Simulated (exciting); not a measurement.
# Core excitons at the O K edge of SiO2

Aim: the O K absorption edge of SiO2 with the electron–hole interaction treated explicitly, and what each term of the kernel does.

Main program and level: exciting sodium; X-ray absorption, core-level Bethe-Salpeter equation, exchange and statically screened direct term, Tamm-Dancoff, all-electron LAPW+lo LDA.

## (1) Starting point

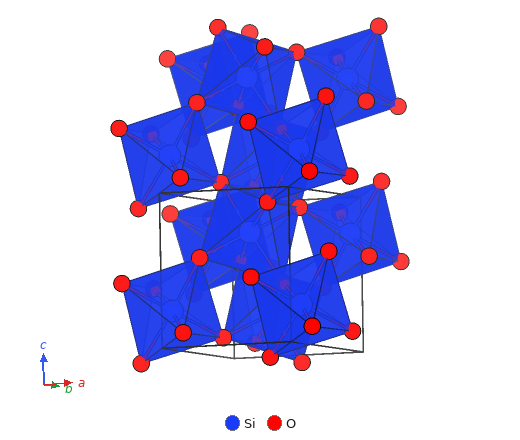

The starting structure, seen slightly off an axis (silicon blue, oxygen red). 1×1×2 cells are drawn. Some periodic images of atoms are drawn too.

Coordinates:

```xyz
12
Lattice="4.0970 0.0000 0.0000 0.0000 5.0462 0.0000 0.0000 0.0000 4.4946" Properties=species:S:1:pos:R:3 pbc="T T T"
Si    2.0485    3.2911    1.1237
Si    0.0000    4.2782    3.3710
Si    2.0485    1.7551    3.3710
Si    0.0000    0.7680    1.1237
O     3.0056    1.8948    1.8814
O     3.1399    0.6283    4.1287
O     0.9571    0.6283    2.6132
O     1.0914    1.8948    0.3659
O     1.0914    3.1514    2.6132
O     0.9571    4.4179    0.3659
O     3.1399    4.4179    1.8814
O     3.0056    3.1514    4.1287
```

Differences between curves are given as r.m.s. difference over r.m.s. height.

## (2) Ground state

The species files are the program's own, with muffin-tin radii set in the input.

Contents of input.xml:

```
<input>
  <title>SiO2</title>
  <structure speciespath="." autormt="false" epslat="1.0e-5">
    <crystal>
      <basevect>7.7422079312 0.0000000000 0.0000000000</basevect>
      <basevect>0.0000000000 9.5359359683 0.0000000000</basevect>
      <basevect>0.0000000000 0.0000000000 8.4935630382</basevect>
    </crystal>
    <species speciesfile="Si.xml" rmt="1.851">
      <atom coord="0.5000000000 0.6522000000 0.2500000000"/>
      <atom coord="0.0000000000 0.8478000000 0.7500000000"/>
      <atom coord="0.5000000000 0.3478000000 0.7500000000"/>
      <atom coord="0.0000000000 0.1522000000 0.2500000000"/>
    </species>
    <species speciesfile="O.xml" rmt="1.342">
      <atom coord="0.7336000000 0.3755000000 0.4186000000"/>
      <atom coord="0.7664000000 0.1245000000 0.9186000000"/>
      <atom coord="0.2336000000 0.1245000000 0.5814000000"/>
      <atom coord="0.2664000000 0.3755000000 0.0814000000"/>
      <atom coord="0.2664000000 0.6245000000 0.5814000000"/>
      <atom coord="0.2336000000 0.8755000000 0.0814000000"/>
      <atom coord="0.7664000000 0.8755000000 0.4186000000"/>
      <atom coord="0.7336000000 0.6245000000 0.9186000000"/>
    </species>
  </structure>
  <groundstate do="fromscratch" xctype="LDA_PW" ngridk="4 3 4" rgkmax="6.5" gmaxvr="14" nempty="8" swidth="0.001" maxscl="100" epsengy="1e-5"/>
</input>
```

Launch:

```bash
OMP_NUM_THREADS=1 mpirun -n 2 exciting
```

Output:

```text
EXCITING SODIUM started
********************************************************************************
* Ground-state run starting from atomic densities                              *
********************************************************************************
+ Starting initialization                                                      +
 Lattice vectors (cartesian) :
      7.7422079312      0.0000000000      0.0000000000
      0.0000000000      9.5359359683      0.0000000000
      0.0000000000      0.0000000000      8.4935630382
 Reciprocal lattice vectors (cartesian) :
      0.8115495428      0.0000000000      0.0000000000
      0.0000000000      0.6588955010      0.0000000000
      0.0000000000      0.0000000000      0.7397584829
 Unit cell volume                           :     627.0729564899
 Brillouin zone volume                      :       0.3955683479
 Species :    1 (Si)
     parameters loaded from                 :    Si.xml
     name                                   :    silicon
     nuclear charge                         :     -14.00000000
     electronic charge                      :      14.00000000
     atomic mass                            :   51196.73454000
     muffin-tin radius                      :       1.85100000
     # of radial points in muffin-tin       :     300
     atomic positions (lattice) :
       1 :   0.00000000  0.00000000  0.00000000
       2 :   0.50000000  0.19560000  0.50000000
       3 :   0.00000000  0.69560000  0.50000000
       4 :   0.50000000  0.50000000  0.00000000
 Species :    2 (O)
     parameters loaded from                 :    O.xml
     name                                   :    oxygen
     nuclear charge                         :      -8.00000000
     electronic charge                      :       8.00000000
     atomic mass                            :   29165.12203000
     muffin-tin radius                      :       1.34200000
     # of radial points in muffin-tin       :     250
     atomic positions (lattice) :
       1 :   0.23360000  0.72330000  0.16860000
       2 :   0.26640000  0.47230000  0.66860000
       3 :   0.73360000  0.47230000  0.33140000
       4 :   0.76640000  0.72330000  0.83140000
       5 :   0.76640000  0.97230000  0.33140000
       6 :   0.73360000  0.22330000  0.83140000
       7 :   0.26640000  0.22330000  0.16860000
       8 :   0.23360000  0.97230000  0.66860000
 Total number of atoms per unit cell        :      12
 Spin treatment                             :    spin-unpolarised
 Number of Bravais lattice symmetries       :       8
 Number of crystal symmetries               :       8
 k-point grid                               :       4    3    4
 Total number of k-points                   :      18
 k-point set is reduced with crystal symmetries
 R^MT_min * |G+k|_max (rgkmax)              :       6.50000000
 Species with R^MT_min                      :       2 (O)
 Maximum |G+k| for APW functions            :       4.84351714
 Maximum |G| for potential and density      :      14.00000000
 G-vector grid sizes                        :      36    45    40
 Total number of G-vectors                  :   29093
 Maximum angular momentum used for
     APW functions                          :       8
     computing H and O matrix elements      :       8
     potential and density                  :       8
     inner part of muffin-tin               :       2
 Total nuclear charge                       :    -120.00000000
 Total electronic charge                    :     120.00000000
 Total core charge                          :      56.00000000
 Total valence charge                       :      64.00000000
 Number of empty states                     :       8
 Total number of valence states             :      41
 Maximum Hamiltonian size                   :    1268
 Maximum number of plane-waves              :    1220
 Total number of local-orbitals             :      48
 Exchange-correlation type                  :       3
     Perdew-Wang, Phys. Rev. B 45, 13244 (1992)
 Smearing scheme                            :    Gaussian
 Smearing width                             :       0.00100000
 Using multisecant Broyden potential mixing
+ Ending initialization                                                        +
********************************************************************************
* Groundstate module started                                                   *
********************************************************************************
 Output level for this task is set to normal
+ Self-consistent loop started                                                 +
 Density and potential initialised from atomic data
+ SCF iteration number :    1                                                  +
 Total energy                               :     -1763.84595200
 _______________________________________________________________
 Fermi energy                               :         0.34245857
 Kinetic energy                             :      1754.12672515
 Coulomb energy                             :     -3371.56988005
 Exchange energy                            :      -137.46046175
 Correlation energy                         :        -8.94233535
 DOS at Fermi energy (states/Ha/cell)       :         0.00000000
 Electron charges :
     core                                   :        56.00000000
     core leakage                           :         0.03453112
     valence                                :        64.00000000
     interstitial                           :        20.99535481
     charge in muffin-tin spheres :
                  atom     1    Si          :        11.23471754
                  atom     2    Si          :        11.23471754
                  atom     3    Si          :        11.23471754
                  atom     4    Si          :        11.23471754
                  atom     5     O          :         6.75822188
                  atom     6     O          :         6.75822188
                  atom     7     O          :         6.75822188
                  atom     8     O          :         6.75822188
                  atom     9     O          :         6.75822188
                  atom    10     O          :         6.75822188
                  atom    11     O          :         6.75822188
                  atom    12     O          :         6.75822188
     total charge in muffin-tins            :        99.00464519
     total charge                           :       120.00000000
 Estimated fundamental gap                  :         0.27248115
        valence-band maximum at    1      0.0000  0.0000  0.0000
     conduction-band minimum at    1      0.0000  0.0000  0.0000
[... further iterations ...]
| Convergence targets achieved. Performing final SCF iteration                 +
 Total energy                               :     -1755.27646025
 _______________________________________________________________
 Fermi energy                               :         0.39562232
 Kinetic energy                             :      1754.20151472
 Coulomb energy                             :     -3364.55813255
 Exchange energy                            :      -136.03557268
 Correlation energy                         :        -8.88426974
 DOS at Fermi energy (states/Ha/cell)       :         0.00000000
 Electron charges :
     core                                   :        56.00000000
     core leakage                           :         0.03197813
     valence                                :        64.00000000
     interstitial                           :        22.78946876
     charge in muffin-tin spheres :
                  atom     1    Si          :        11.50891820
                  atom     2    Si          :        11.50891820
                  atom     3    Si          :        11.50891820
                  atom     4    Si          :        11.50891820
                  atom     5     O          :         6.39685731
                  atom     6     O          :         6.39685731
                  atom     7     O          :         6.39685731
                  atom     8     O          :         6.39685731
                  atom     9     O          :         6.39685731
                  atom    10     O          :         6.39685731
                  atom    11     O          :         6.39685731
                  atom    12     O          :         6.39685731
     total charge in muffin-tins            :        97.21053124
     total charge                           :       120.00000000
 Estimated fundamental gap                  :         0.20461448
        valence-band maximum at    1      0.0000  0.0000  0.0000
     conduction-band minimum at    1      0.0000  0.0000  0.0000
+ Self-consistent loop stopped                                                 +
 STATE.OUT is written
********************************************************************************
* Groundstate module stopped                                                   *
********************************************************************************
 Total time spent (seconds)                 :       561.54
| EXCITING SODIUM stopped                                                      =
```

Elapsed: 9.4 min, on 2 MPI ranks of Arm Neoverse V1, shared host.

The mesh shows a gap of 5.57 eV. Core levels (Dirac, from the valence top):

```csv
atom,level,energy (eV)
Si,1s1/2,-1772.8
Si,2s1/2,-132.9
Si,2p1/2,-90.2
Si,2p3/2,-89.6
O,1s1/2,-500.7
```

## (3) A richer basis for the empty states

Each species file gets more local orbitals, built from u and its energy derivative at 0.15 Ha and u at 0.9 Ha.

input.xml is that of step 2.

Contents of SPECIES.xml, added lines:

```
<lo l="L">  <!-- L = 0, 1, 2 -->
  <wf matchingOrder="0" trialEnergy="0.1500" searchE="false"/>
  <wf matchingOrder="1" trialEnergy="0.1500" searchE="false"/>
  <wf matchingOrder="0" trialEnergy="0.9000" searchE="false"/>
</lo>
```

Launch:

```bash
OMP_NUM_THREADS=1 mpirun -n 2 exciting
```

Output:

```text
EXCITING SODIUM started
********************************************************************************
* Ground-state run starting from atomic densities                              *
********************************************************************************
+ Starting initialization                                                      +
[... lattice and species ...]
 Spin treatment                             :    spin-unpolarised
 Number of Bravais lattice symmetries       :       8
[...]
valence-band maximum at    1      0.0000  0.0000  0.0000
     conduction-band minimum at    1      0.0000  0.0000  0.0000
+ Self-consistent loop stopped                                                 +
 STATE.OUT is written
********************************************************************************
* Groundstate module stopped                                                   *
********************************************************************************
 Total time spent (seconds)                 :       612.18
| EXCITING SODIUM stopped                                                      =
[key lines of the parts left out:]
Total energy                               :     -1755.27933021
Fermi energy                               :         0.39615606
```

The job ended after 10 min (2 MPI ranks).

Against the first ground state the total energy moves by -7 meV an atom and the gap by 0.00 eV.

(Part 1 of 2 ends here.)

[Banner, clock and machine lines of the logs are left out without a mark of their own.]

[Logs are printed without paths, hosts, clocks, repeated set-up lines and the standing remarks that a program may print on its own settings, such as how far it seeks lower states.]

[Hosts, paths, dates, database ids (printed as entryN), source tags and the programs' standing remarks are cut or masked in the printed files.]
